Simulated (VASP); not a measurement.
# Dynamics of Cs2PdCl4 at finite temperature, part 2 of 3

Wanted: temperature, pressure and structure of Cs2PdCl4 along a short trajectory. The start is a cell from a database of measured crystal structures.

VASP 6.6.1; PBEsol; plane waves and PAW (Cs_sv, Pd, Cl).

So far. Step 2 (Relax the host): The run ended after 5 ionic steps, 0.018 eV below its first step, once forces and stress met EDIFFG = -0.02.

## (3) Molecular dynamics

System of this step: Cs2PdCl4. It takes space group P4/mmm (No. 123, tetragonal). Conventional cell: a = 7.358 Å, b = 7.358 Å, c = 4.633 Å, α = 90.00°, β = 90.00°, γ = 90.00°. Nearest to Cs lie 8 Cl at 3.50 Å. Nearest to Pd lie 4 Cl at 2.29 Å. Nearest to Cl lie 1 Pd at 2.29 Å and 4 Cs at 3.50 Å. Farther neighbours and most contacts between anions are not listed.

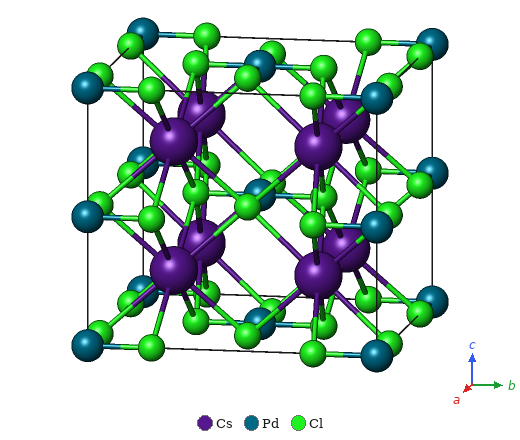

The cell of this step (caesium purple, palladium blue, chlorine green). Some periodic images of atoms are drawn too.

Few k-points, a looser threshold and, at fixed cell, a modest cutoff make many steps affordable, at some cost in the accuracy of forces and more in that of pressure. The electronic smearing is set to the highest ionic temperature of the stage, and to no less than 300 K.

INCAR reads:

```
SYSTEM = Cs2PdCl4
PREC = Normal
ENCUT = 230
EDIFF = 1E-04
NELM = 120
ISMEAR = -1
SIGMA = 0.1723
LREAL = Auto
ALGO = VeryFast
GGA = PS
LWAVE = .FALSE.
LCHARG = .FALSE.
NCORE = 4
IBRION = 0
NSW = 250
POTIM = 2
TEBEG = 2000
TEEND = 2000
ISYM = 0
ISIF = 2
NELMIN = 4
MAXMIX = 40
NBLOCK = 1
RANDOM_SEED = 205121 0 0
NWRITE = 1
MDALGO = 5
CSVR_PERIOD = 20
```

POSCAR reads:

```
Cs2PdCl4
1.0
    7.3575368687      7.3575368687      0.0000000000
   -7.3575368687      7.3575368687      0.0000000000
    0.0000000000      0.0000000000      9.2659298806
Cs Pd Cl
8 4 16
Direct
    0.2500000000      0.7500000000      0.2500000000
    0.2500000000      0.7500000000      0.7500000000
    0.7500000000      0.2500000000      0.2500000000
    0.7500000000      0.2500000000      0.7500000000
    0.2500000000      0.2500000000      0.2500000000
    0.2500000000      0.2500000000      0.7500000000
    0.7500000000      0.7500000000      0.2500000000
    0.7500000000      0.7500000000      0.7500000000
    0.0000000000      0.0000000000      0.0000000000
    0.0000000000      0.0000000000      0.5000000000
    0.5000000000      0.5000000000      0.0000000000
    0.5000000000      0.5000000000      0.5000000000
    0.5000000000      0.2794928341      0.0000000000
    0.5000000000      0.2794928341      0.5000000000
    0.0000000000      0.7794928341      0.0000000000
    0.0000000000      0.7794928341      0.5000000000
    0.7794928341      0.0000000000      0.0000000000
    0.7794928341      0.0000000000      0.5000000000
    0.2794928341      0.5000000000      0.0000000000
    0.2794928341      0.5000000000      0.5000000000
    0.5000000000      0.7205071659      0.0000000000
    0.5000000000      0.7205071659      0.5000000000
    0.0000000000      0.2205071659      0.0000000000
    0.0000000000      0.2205071659      0.5000000000
    0.2205071659      0.0000000000      0.0000000000
    0.2205071659      0.0000000000      0.5000000000
    0.7205071659      0.5000000000      0.0000000000
    0.7205071659      0.5000000000      0.5000000000
```

KPOINTS reads:

```
Automatic mesh
0
Gamma
1 1 1
0 0 0
```

The projector-augmented-wave data sets are Cs_sv, Pd and Cl (PBE family, release 64).

Launch:

```bash
$ mpirun -np 4 vasp_gam
```

The log of the run:

```text
[banner, memory and clock lines left out]
running    4 mpi-ranks, on    1 nodes
 distrk:  each k-point on    4 cores,    1 groups
 distr:  one band on    4 cores,    1 groups

 POSCAR found type information on POSCAR CsPdCl
 POSCAR found :  3 types and      28 ions
 [... a notice as in an earlier step ...]

 LDA part: xc-table for (Slater+PW92), standard interpolation
 POSCAR, INCAR and KPOINTS ok, starting setup
 FFT: planning ... GRIDC
 FFT: planning ... GRID_SOFT
 FFT: planning ... GRID
 WAVECAR not read
 prediction of wavefunctions initialized - no I/O
 entering main loop
       N       E                     dE             d eps       ncg     rms          rms(c)
RMM:   1     0.272212415172E+04    0.27221E+04   -0.52590E+04   134   0.690E+02
RMM:   2     0.105290251187E+04   -0.16692E+04   -0.18226E+04   134   0.220E+02
RMM:   3     0.486857255893E+03   -0.56605E+03   -0.72191E+03   134   0.142E+02
RMM:   4     0.197668815471E+03   -0.28919E+03   -0.30704E+03   134   0.106E+02
RMM:   5     0.364312448591E+02   -0.16124E+03   -0.14739E+03   134   0.678E+01
RMM:   6    -0.378323140707E+02   -0.74264E+02   -0.65886E+02   134   0.475E+01
RMM:   7    -0.759810662518E+02   -0.38149E+02   -0.33052E+02   134   0.279E+01
RMM:   8    -0.961644424784E+02   -0.20183E+02   -0.15683E+02   134   0.198E+01
RMM:   9    -0.106665607119E+03   -0.10501E+02   -0.10367E+02   310   0.109E+01
RMM:  10    -0.106974200940E+03   -0.30859E+00   -0.60877E+00   300   0.316E+00
RMM:  11    -0.107047178578E+03   -0.72978E-01   -0.74280E-01   303   0.123E+00
RMM:  12    -0.107066069944E+03   -0.18891E-01   -0.19523E-01   307   0.525E-01    0.301E+01
RMM:  13    -0.102757750651E+03    0.43083E+01   -0.21831E+01   419   0.810E+00    0.192E+01
RMM:  14    -0.101979266835E+03    0.77848E+00   -0.43469E+00   351   0.359E+00    0.956E+00
RMM:  15    -0.101808170545E+03    0.17110E+00   -0.96312E-01   315   0.196E+00    0.101E+00
RMM:  16    -0.101846086945E+03   -0.37916E-01   -0.48141E-02   268   0.534E-01    0.504E-01
RMM:  17    -0.101885986533E+03   -0.39900E-01   -0.32090E-02   271   0.430E-01    0.293E-01
RMM:  18    -0.101888576645E+03   -0.25901E-02   -0.44624E-03   271   0.149E-01    0.173E-01
RMM:  19    -0.101891490782E+03   -0.29141E-02   -0.58500E-03   268   0.144E-01    0.993E-02
RMM:  20    -0.101891458960E+03    0.31822E-04   -0.71209E-04   225   0.573E-02
      1 T=  2138. E= -.94429556E+02 F= -.10189146E+03 E0= -.10183668E+03  EK= 0.74619E+01 SP= 0.00E+00 SK= 0.00E+00
 bond charge predicted
       N       E                     dE             d eps       ncg     rms          rms(c)
RMM:   1    -0.101594382266E+03    0.29711E+00   -0.23548E+01   268   0.956E+00    0.169E+00
RMM:   2    -0.101816925871E+03   -0.22254E+00   -0.30831E+00   268   0.427E+00    0.520E-01
RMM:   3    -0.101871763194E+03   -0.54837E-01   -0.54967E-01   270   0.148E+00    0.671E-01
RMM:   4    -0.101877592612E+03   -0.58294E-02   -0.12218E-01   281   0.730E-01    0.640E-01
RMM:   5    -0.101870597604E+03    0.69950E-02   -0.17729E-02   282   0.265E-01    0.502E-01
RMM:   6    -0.101868466047E+03    0.21316E-02   -0.91721E-02   309   0.475E-01    0.305E-01
RMM:   7    -0.101866963893E+03    0.15022E-02   -0.36321E-03   262   0.150E-01    0.227E-01
RMM:   8    -0.101865867457E+03    0.10964E-02   -0.21196E-02   303   0.220E-01    0.114E-01
RMM:   9    -0.101865603541E+03    0.26392E-03   -0.54690E-04   218   0.605E-02    0.852E-02
RMM:  10    -0.101865310809E+03    0.29273E-03   -0.80545E-04   203   0.446E-02    0.264E-02
RMM:  11    -0.101865304043E+03    0.67655E-05   -0.35040E-04   188   0.326E-02
      2 T=  2126. E= -.94445777E+02 F= -.10186530E+03 E0= -.10181195E+03  EK= 0.74195E+01 SP= 0.00E+00 SK= 0.00E+00
[... from here on, the cycles between the ionic steps are left out ...]
      5 T=  2010. E= -.94458433E+02 F= -.10147379E+03 E0= -.10142052E+03  EK= 0.70154E+01 SP= 0.00E+00 SK= 0.00E+00
      9 T=  2007. E= -.93372860E+02 F= -.10037777E+03 E0= -.10031480E+03  EK= 0.70049E+01 SP= 0.00E+00 SK= 0.00E+00
     13 T=  1665. E= -.93639047E+02 F= -.99450704E+02 E0= -.99370871E+02  EK= 0.58117E+01 SP= 0.00E+00 SK= 0.00E+00
     17 T=  1501. E= -.93893525E+02 F= -.99131357E+02 E0= -.99035190E+02  EK= 0.52378E+01 SP= 0.00E+00 SK= 0.00E+00
     21 T=  1936. E= -.92013048E+02 F= -.98769357E+02 E0= -.98659413E+02  EK= 0.67563E+01 SP= 0.00E+00 SK= 0.00E+00
     25 T=  2097. E= -.90682905E+02 F= -.98002772E+02 E0= -.97883078E+02  EK= 0.73199E+01 SP= 0.00E+00 SK= 0.00E+00
     29 T=  2371. E= -.88813104E+02 F= -.97088307E+02 E0= -.96962303E+02  EK= 0.82752E+01 SP= 0.00E+00 SK= 0.00E+00
     33 T=  2302. E= -.88307479E+02 F= -.96340575E+02 E0= -.96208207E+02  EK= 0.80331E+01 SP= 0.00E+00 SK= 0.00E+00
     37 T=  2059. E= -.88707069E+02 F= -.95892905E+02 E0= -.95749992E+02  EK= 0.71858E+01 SP= 0.00E+00 SK= 0.00E+00
     41 T=  1824. E= -.89208860E+02 F= -.95574852E+02 E0= -.95416105E+02  EK= 0.63660E+01 SP= 0.00E+00 SK= 0.00E+00
     45 T=  1940. E= -.88581421E+02 F= -.95351590E+02 E0= -.95174704E+02  EK= 0.67702E+01 SP= 0.00E+00 SK= 0.00E+00
     49 T=  2212. E= -.87647884E+02 F= -.95368931E+02 E0= -.95177308E+02  EK= 0.77210E+01 SP= 0.00E+00 SK= 0.00E+00
     53 T=  1928. E= -.88778651E+02 F= -.95508982E+02 E0= -.95311906E+02  EK= 0.67303E+01 SP= 0.00E+00 SK= 0.00E+00
     57 T=  1807. E= -.89352491E+02 F= -.95659757E+02 E0= -.95472695E+02  EK= 0.63073E+01 SP= 0.00E+00 SK= 0.00E+00
     61 T=  2438. E= -.87325841E+02 F= -.95835127E+02 E0= -.95669767E+02  EK= 0.85093E+01 SP= 0.00E+00 SK= 0.00E+00
     65 T=  2328. E= -.87631727E+02 F= -.95755083E+02 E0= -.95600156E+02  EK= 0.81234E+01 SP= 0.00E+00 SK= 0.00E+00
     69 T=  1725. E= -.89279311E+02 F= -.95300728E+02 E0= -.95138466E+02  EK= 0.60214E+01 SP= 0.00E+00 SK= 0.00E+00
     73 T=  1942. E= -.87947478E+02 F= -.94725791E+02 E0= -.94548249E+02  EK= 0.67783E+01 SP= 0.00E+00 SK= 0.00E+00
     77 T=  1885. E= -.87754890E+02 F= -.94334052E+02 E0= -.94137658E+02  EK= 0.65792E+01 SP= 0.00E+00 SK= 0.00E+00
     81 T=  1921. E= -.87627419E+02 F= -.94331241E+02 E0= -.94122412E+02  EK= 0.67038E+01 SP= 0.00E+00 SK= 0.00E+00
     85 T=  1731. E= -.88509422E+02 F= -.94551523E+02 E0= -.94337326E+02  EK= 0.60421E+01 SP= 0.00E+00 SK= 0.00E+00
     89 T=  1592. E= -.89032145E+02 F= -.94589612E+02 E0= -.94369154E+02  EK= 0.55575E+01 SP= 0.00E+00 SK= 0.00E+00
     93 T=  1507. E= -.89127820E+02 F= -.94388567E+02 E0= -.94163898E+02  EK= 0.52607E+01 SP= 0.00E+00 SK= 0.00E+00
     97 T=  1735. E= -.88171698E+02 F= -.94225653E+02 E0= -.94003209E+02  EK= 0.60540E+01 SP= 0.00E+00 SK= 0.00E+00
    101 T=  1716. E= -.88178335E+02 F= -.94165849E+02 E0= -.93947507E+02  EK= 0.59875E+01 SP= 0.00E+00 SK= 0.00E+00
    105 T=  1711. E= -.88192684E+02 F= -.94163066E+02 E0= -.93942084E+02  EK= 0.59704E+01 SP= 0.00E+00 SK= 0.00E+00
    109 T=  1953. E= -.87301080E+02 F= -.94115749E+02 E0= -.93885644E+02  EK= 0.68147E+01 SP= 0.00E+00 SK= 0.00E+00
    113 T=  2028. E= -.86686681E+02 F= -.93764965E+02 E0= -.93523293E+02  EK= 0.70783E+01 SP= 0.00E+00 SK= 0.00E+00
    117 T=  2292. E= -.85220631E+02 F= -.93218983E+02 E0= -.92969205E+02  EK= 0.79984E+01 SP= 0.00E+00 SK= 0.00E+00
    121 T=  2254. E= -.85222764E+02 F= -.93088381E+02 E0= -.92840601E+02  EK= 0.78656E+01 SP= 0.00E+00 SK= 0.00E+00
    125 T=  2374. E= -.84784529E+02 F= -.93070698E+02 E0= -.92834074E+02  EK= 0.82862E+01 SP= 0.00E+00 SK= 0.00E+00
    129 T=  2078. E= -.85764461E+02 F= -.93017342E+02 E0= -.92779740E+02  EK= 0.72529E+01 SP= 0.00E+00 SK= 0.00E+00
    133 T=  1897. E= -.86495174E+02 F= -.93114924E+02 E0= -.92859896E+02  EK= 0.66197E+01 SP= 0.00E+00 SK= 0.00E+00
    137 T=  2052. E= -.85868269E+02 F= -.93029404E+02 E0= -.92750567E+02  EK= 0.71611E+01 SP= 0.00E+00 SK= 0.00E+00
    141 T=  2418. E= -.84311648E+02 F= -.92749258E+02 E0= -.92439695E+02  EK= 0.84376E+01 SP= 0.00E+00 SK= 0.00E+00
    145 T=  2412. E= -.84005732E+02 F= -.92422623E+02 E0= -.92077008E+02  EK= 0.84169E+01 SP= 0.00E+00 SK= 0.00E+00
    149 T=  1849. E= -.85636495E+02 F= -.92090528E+02 E0= -.91715890E+02  EK= 0.64540E+01 SP= 0.00E+00 SK= 0.00E+00
    153 T=  1837. E= -.85469842E+02 F= -.91879446E+02 E0= -.91495851E+02  EK= 0.64096E+01 SP= 0.00E+00 SK= 0.00E+00
    157 T=  1921. E= -.85364654E+02 F= -.92067392E+02 E0= -.91697560E+02  EK= 0.67027E+01 SP= 0.00E+00 SK= 0.00E+00
    161 T=  2095. E= -.85443241E+02 F= -.92754890E+02 E0= -.92422886E+02  EK= 0.73116E+01 SP= 0.00E+00 SK= 0.00E+00
    165 T=  2062. E= -.86329045E+02 F= -.93525637E+02 E0= -.93250609E+02  EK= 0.71966E+01 SP= 0.00E+00 SK= 0.00E+00
    169 T=  2588. E= -.85054318E+02 F= -.94085340E+02 E0= -.93881763E+02  EK= 0.90310E+01 SP= 0.00E+00 SK= 0.00E+00
    173 T=  2336. E= -.85971848E+02 F= -.94124690E+02 E0= -.93986028E+02  EK= 0.81528E+01 SP= 0.00E+00 SK= 0.00E+00
    177 T=  2282. E= -.85561139E+02 F= -.93526575E+02 E0= -.93416091E+02  EK= 0.79654E+01 SP= 0.00E+00 SK= 0.00E+00
    181 T=  1818. E= -.86335541E+02 F= -.92681285E+02 E0= -.92568013E+02  EK= 0.63457E+01 SP= 0.00E+00 SK= 0.00E+00
    185 T=  1670. E= -.86550922E+02 F= -.92380001E+02 E0= -.92249260E+02  EK= 0.58291E+01 SP= 0.00E+00 SK= 0.00E+00
    189 T=  1743. E= -.86545390E+02 F= -.92630123E+02 E0= -.92476966E+02  EK= 0.60847E+01 SP= 0.00E+00 SK= 0.00E+00
    193 T=  2023. E= -.86025364E+02 F= -.93084891E+02 E0= -.92908521E+02  EK= 0.70595E+01 SP= 0.00E+00 SK= 0.00E+00
    197 T=  2230. E= -.85828317E+02 F= -.93610463E+02 E0= -.93404562E+02  EK= 0.77821E+01 SP= 0.00E+00 SK= 0.00E+00
    201 T=  2405. E= -.85465070E+02 F= -.93858063E+02 E0= -.93610236E+02  EK= 0.83930E+01 SP= 0.00E+00 SK= 0.00E+00
    205 T=  2018. E= -.86670905E+02 F= -.93713410E+02 E0= -.93416591E+02  EK= 0.70425E+01 SP= 0.00E+00 SK= 0.00E+00
    209 T=  1890. E= -.86821407E+02 F= -.93417451E+02 E0= -.93080864E+02  EK= 0.65960E+01 SP= 0.00E+00 SK= 0.00E+00
    213 T=  2124. E= -.85650075E+02 F= -.93061561E+02 E0= -.92698221E+02  EK= 0.74115E+01 SP= 0.00E+00 SK= 0.00E+00
    217 T=  2159. E= -.85053263E+02 F= -.92588937E+02 E0= -.92212247E+02  EK= 0.75357E+01 SP= 0.00E+00 SK= 0.00E+00
    221 T=  2533. E= -.83445349E+02 F= -.92284797E+02 E0= -.91912868E+02  EK= 0.88394E+01 SP= 0.00E+00 SK= 0.00E+00
    225 T=  2325. E= -.84259970E+02 F= -.92374930E+02 E0= -.92027396E+02  EK= 0.81150E+01 SP= 0.00E+00 SK= 0.00E+00
    229 T=  2440. E= -.83598715E+02 F= -.92115266E+02 E0= -.91803530E+02  EK= 0.85166E+01 SP= 0.00E+00 SK= 0.00E+00
    233 T=  2137. E= -.83835431E+02 F= -.91295039E+02 E0= -.91016925E+02  EK= 0.74596E+01 SP= 0.00E+00 SK= 0.00E+00
    237 T=  1867. E= -.84554620E+02 F= -.91070944E+02 E0= -.90819542E+02  EK= 0.65163E+01 SP= 0.00E+00 SK= 0.00E+00
    241 T=  1834. E= -.85164442E+02 F= -.91566491E+02 E0= -.91328868E+02  EK= 0.64020E+01 SP= 0.00E+00 SK= 0.00E+00
    245 T=  1843. E= -.85572001E+02 F= -.92004583E+02 E0= -.91771258E+02  EK= 0.64326E+01 SP= 0.00E+00 SK= 0.00E+00
    249 T=  2536. E= -.83551291E+02 F= -.92401029E+02 E0= -.92170274E+02  EK= 0.88497E+01 SP= 0.00E+00 SK= 0.00E+00
Information: wavefunction orthogonal band  123  0.8489
Information: wavefunction orthogonal band  129  0.8807
 bond charge predicted
 prediction of wavefunctions
       N       E                     dE             d eps       ncg     rms          rms(c)
RMM:   1    -0.924841624962E+02   -0.83196E-01   -0.30673E-01   285   0.756E-01    0.132E-01
RMM:   2    -0.924875884381E+02   -0.34259E-02   -0.36862E-02   310   0.317E-01    0.840E-02
RMM:   3    -0.924880647168E+02   -0.47628E-03   -0.54279E-03   288   0.117E-01    0.694E-02
RMM:   4    -0.924881143731E+02   -0.49656E-04   -0.60141E-04   202   0.414E-02
    250 T=  2669. E= -.83173863E+02 F= -.92488114E+02 E0= -.92258337E+02  EK= 0.93143E+01 SP= 0.00E+00 SK= 0.00E+00
Information: wavefunction orthogonal band  127  0.8726
Information: wavefunction orthogonal band  130  0.8997
Information: wavefunction orthogonal band  133  0.8805
Information: wavefunction orthogonal band  134  0.8820
 bond charge predicted
 prediction of wavefunctions
 wavefunctions rotated
```

It took 9.2 min on 4 MPI ranks of AMD EPYC 7R43, shared host; peak memory 0.49 GiB; 37 min of CPU time.

Parts of OUTCAR (step 3):

```text
 Found      1 irreducible k-points:

   k-points           NKPTS =      1   k-points in BZ     NKDIM =      1   number of bands    NBANDS=    134

   dimension x,y,z NGX =    40 NGY =   40 NGZ =   36
   dimension x,y,z NGXF=    80 NGYF=   80 NGZF=   72

   ENCUT  =  230.0 eV  16.90 Ry    4.11 a.u.  12.87 12.87 11.46*2*pi/ulx,y,z

   NELECT =     224.0000    total number of electrons

 E-fermi :   0.8866

 k-point     1 :       0.0000    0.0000    0.0000
  band No.  band energies     occupation
    ...
    108       0.1014      1.97923
    109       0.1083      1.97840
    110       0.1859      1.96631
    111       0.2412      1.95385
    112       0.4292      1.86861
    113       1.2715      0.19356
    114       1.3817      0.10696
    115       1.7266      0.01515
    116       2.5106      0.00016
    117       3.5610      0.00000
    ...

  Total      -14.6770478     -1.1539482    -10.1543523     -1.1331397     -4.5170997      2.3122850
  in kB      -23.4404201     -1.8429476    -16.2173135     -1.8097148     -7.2141697      3.6929042
  external PRESSURE =     -13.8335604 kB  Pullay stress =       0.0000000 kB

  energy-cutoff  :      230.00
  volume of cell :     1003.19
      direct lattice vectors                 reciprocal lattice vectors
     7.357536869  7.357536869  0.000000000     0.067957526  0.067957526  0.000000000
    -7.357536869  7.357536869  0.000000000    -0.067957526  0.067957526  0.000000000
     0.000000000  0.000000000  9.265929881     0.000000000  0.000000000  0.107922250

 POSITION                                       TOTAL-FORCE (eV/Angst)
 -----------------------------------------------------------------------------------
     -3.40189     11.10239      1.89668         0.036832     -0.266862     -0.009157
     -3.35723      7.90430      6.59917         0.135423     -0.383854      0.174504
      5.01937      7.53925      2.96055        -0.217631     -0.396323     -0.453111
      3.02601      5.74171      7.17205         1.597316     -1.035758      0.329550
     -2.35765      4.03840      1.91702         0.699346      0.646122      0.287738
     -1.11712      2.90854      6.88863         0.567238      0.940966      0.527630
      1.47514      9.91659      2.52180        -0.239900      0.160688     -0.648078
     -0.09062     10.75741      6.65369         0.466177     -0.034191      0.257687
     -0.14304      0.81053      0.26366         0.127487     -1.033302      0.758419
     -6.53517      6.83525      4.46596         0.674765     -0.173624      0.437987
     -0.75241      7.55367      9.25379         1.114454     -2.044419     -0.430344
      0.36422      6.42113      4.63231         2.901209     -1.116938      0.616009
      0.31003      5.56247      0.28274        -0.832256     -0.330554      0.535110
      2.48448      4.81545      4.40978        -1.132878      0.133540     -0.257717
     -5.50703      7.02867      0.50280        -1.151775      0.890326     -0.246039
     -4.27151      5.76840      3.73910        -1.568634      0.641871      0.519375
     -0.86409     12.99207      0.31411        -0.319195      0.992678     -0.276394
     -0.11119     12.28361      3.93089        -0.916766     -0.936224     -0.601328
     -2.90717      6.86512      0.54779         1.137991     -0.190938      0.138766
     -1.55430      5.45023      5.36554         0.197573     -0.135402     -0.611757
     -1.72552      9.48190      8.98883        -0.399261      1.727915     -0.165380
     -0.75684      8.14481      4.27729        -2.047365      2.267232     -0.486436
      4.85101      9.00228      9.25239         0.251486     -0.761782      0.279830
      6.36094      7.69594      5.65967        -0.073988     -1.910048     -0.347309
      0.92791      2.89811      1.09491        -0.681188     -1.373722     -0.456586
     -5.83719      8.80933      5.06942         0.933913      1.443870     -0.320930
      1.23721      7.62398      7.95333        -1.633497      2.767983      0.755014
      2.14564      8.08296      4.92356         0.355134     -0.474390     -0.261876
 -----------------------------------------------------------------------------------
    total drift:                               -0.017988      0.014858      0.045178

  FREE ENERGIE OF THE ION-ELECTRON SYSTEM (eV)
  ---------------------------------------------------
  free  energy   TOTEN  =       -92.4881143731 eV

  energy  without entropy=      -92.0285605831  energy(sigma->0) =      -92.25833748

[... 3 further parts left out ...]
```

(Continued in part 3 of 3.)

[Lines on the potential files, build, host, timing and source positions are cut from VASP's logs without a mark.]

[Logs are printed without paths, hosts, clocks, repeated set-up lines and the standing remarks that a program may print on its own settings, such as how far it seeks lower states.]

[Hosts, paths, dates, database ids (printed as entryN), source tags and the programs' standing remarks are cut or masked in the printed files.]

[Runs that stopped without an error message from VASP are left out.]
